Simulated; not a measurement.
# Charge states of O_i in HfO₂

An O interstitial, placed in a void with 6 neighbours (O_i) in HfO₂ (P2₁/c), in a supercell of 96 atoms. The total energies were computed with HSE06, at geometries from r²SCAN. Formation energies are given under Hf-rich conditions. The solid line is the lowest formation energy, dotted lines continue each charge state, and the slope is the charge.

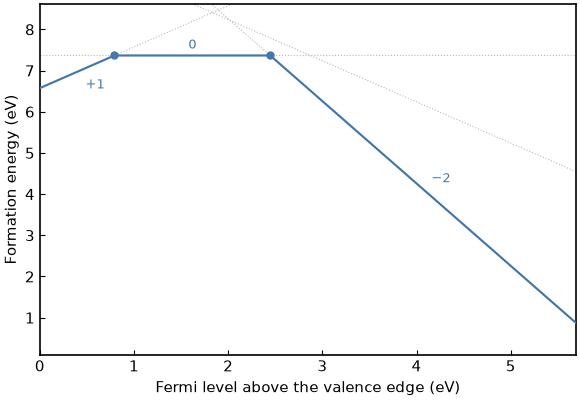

From the valence edge to the conduction edge the lowest charge state goes +1 → 0 → −2. The transition levels are ε(+1/0) = 0.79 eV and ε(0/−2) = 2.45 eV above the valence edge. −1 is never the lowest state: the defect goes from 0 straight to −2, which is called negative-U behaviour.

Charge states from +1 to −2 were run. Only this site was run; in some charge states another one may be lower. The corrections for finite cell size reach 0.19 eV. The gap is 5.69 eV in HSE06. Compounds other than the host aren't considered in these limits.

Measured cost of this study's runs, whether or not they are used above, on shared hosts:

| run | level | formula | atoms | charge | k-mesh | cutoff | hardware | wall time |
| --- | --- | --- | --- | --- | --- | --- | --- | --- |
| SCF | HSE06 | Hf32O65 | 97 | -2 | 1×1×1 | 420 eV | 1 × NVIDIA GB200 with 32 threads of Arm Neoverse V2 | 10 s |
| SCF and fields at the nuclei | HSE06, spin-polarised | Hf32O65 | 97 | -2 | 1×1×1 | 420 eV | 1 × NVIDIA GB200 with 32 threads of Arm Neoverse V2 | 28 s |
| SCF and fields at the nuclei | HSE06, spin-polarised | Hf32O65 | 97 | -1 | 1×1×1 | 420 eV | 1 × NVIDIA GB200 with 32 threads of Arm Neoverse V2 | 27 s |
| SCF | HSE06 | Hf32O65 | 97 | 0 | 1×1×1 | 420 eV | 1 × NVIDIA GB200 with 32 threads of Arm Neoverse V2 | 11 s |
| SCF and fields at the nuclei | HSE06, spin-polarised | Hf32O65 | 97 | 0 | 1×1×1 | 420 eV | 1 × NVIDIA GB200 with 32 threads of Arm Neoverse V2 | 26 s |
| SCF and fields at the nuclei | HSE06, spin-polarised | Hf32O65 | 97 | +1 | 1×1×1 | 420 eV | 1 × NVIDIA GB200 with 32 threads of Arm Neoverse V2 | 27 s |
| SCF and bands | HSE06 | HfO2 | 12 | 0 | 2×2×2 | 420 eV | 1 × NVIDIA GB200 with 32 threads of Arm Neoverse V2 | 1.9 min |
| place-levels (post-processing) | HSE06 | Hf32O65 | 97 | 0 | – | – | 32 threads of Arm Neoverse V2 | 0.36 s |

Each time is that of one step. Some steps read the files of earlier runs, which need not all be listed here.
